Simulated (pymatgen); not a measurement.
# Ti₃Al: X-ray and neutron lines compared

Ti₃Al, hexagonal, space group P6̄m2 (No. 187), with a = 2.928 Å and c = 9.226 Å (computed by DFT). The two patterns below are simulations from the same structure, for X-rays of 0.4959 Å and neutrons of 1.5402 Å (without magnetic scattering). The axis d doesn’t depend on the wavelength, so lines of the same planes stand at the same place.

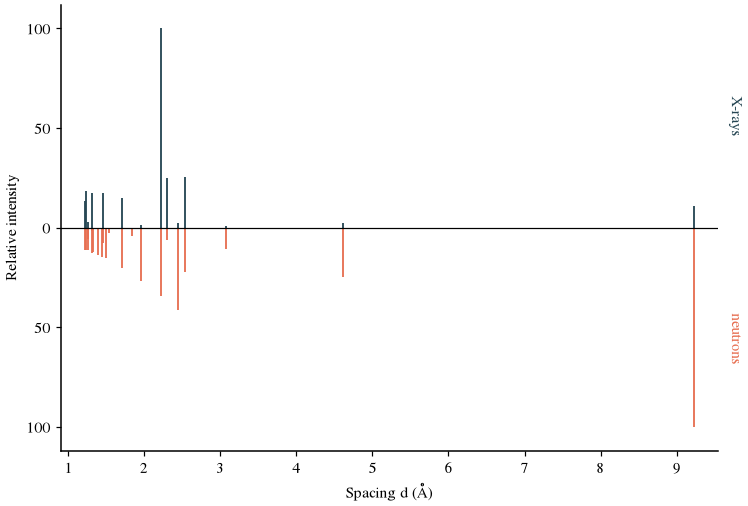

In the range that both cover, (102) (d = 2.222 Å) is the strongest line with X-rays and (001) (d = 9.226 Å) with neutrons. (001) goes from 11 % with X-rays to 100 % with neutrons. (102) goes from 100 % with X-rays to 34 % with neutrons. X-rays scatter from electrons, so Ti with 22 of them outweighs Al with 13, and the atoms' scattering falls off towards small d. Neutrons scatter from nuclei, without such a fall-off, and with scattering lengths that have nothing to do with the number of electrons: −3.4 fm for Ti and 3.4 fm for Al. The negative sign of Ti means a phase opposite to that of the other nuclei. The X-ray pattern was computed with B factors of 0.4 to 0.6 Å², the neutron pattern with B factors of 0.6 to 0.8 Å². Both patterns are scaled to their strongest line in the range shown, and some weak lines are left out. The structure is taken as given: this run doesn't tell whether it is the form that the compound takes at room conditions.

Measured cost of the runs behind these results (pymatgen, Ti3Al), all on 1 thread of AMD EPYC 7R43 (Zen 3), shared host:

| run | wall time |
| --- | --- |
| X-ray powder pattern | 2.7 s |
| neutron powder pattern | 2.5 s |
